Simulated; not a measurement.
# The crystal structure of LaAu₂

LaAu₂ (space group Imma, No. 74), a = 4.768 Å, b = 7.390 Å and c = 8.355 Å. This is the relaxed structure, by PBE.

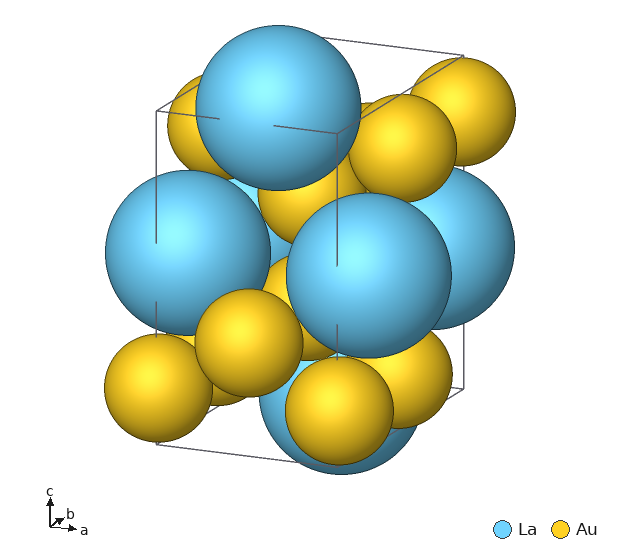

Balls are drawn so that nearest neighbours touch.

Each La has twelve Au and two La neighbours, twelve at 3.31–3.40 Å and two at 3.70 Å. Around each Au lie six La and three Au, three at 2.77–2.78 Å and six at 3.31–3.40 Å.

The conventional cell holds 4 formula units in 294.4 Å³, which makes a density of 12.02 g/cm³. The structure is taken as given: this run doesn't tell whether it is the form that the compound takes at room conditions.

Run time: 1.9 min on 1 thread of AMD EPYC 9R45 (Zen 5), shared host (cell relaxation, PBE, LaAu2, 6 atoms, k-mesh 10×10×10, cutoff 420 eV).
